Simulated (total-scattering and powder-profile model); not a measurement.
# Ti₂C: the same G(r) from short and from long data

Ti₂C, cubic, space group Fd3̄m (No. 227), a = 8.625 Å (computed by DFT). G(r) was computed from the structure for X-rays, with the data cut at Q = 12, 24 and 35 Å⁻¹.

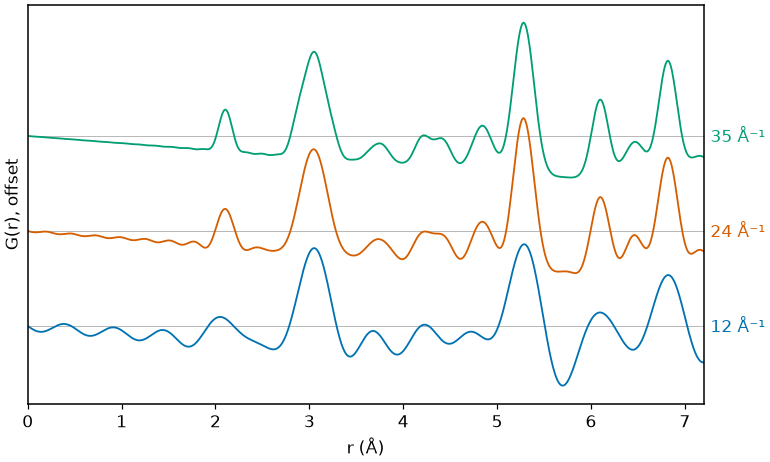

Two distances can be told apart only if they differ by about π/Q_max, which is 0.26 Å at 12 Å⁻¹ and 0.09 Å at 35 Å⁻¹. Thermal motion sets another limit: the pairs at the first distance alone give a peak about 0.15 Å wide, however far the data go. The cut also leaves ripples around every peak, with a period of about 2π/Q_max, 0.52 Å in the lowest curve. They are no distances, though they look like small peaks. Whether Ti₂C takes this structure at room conditions isn't tested here.
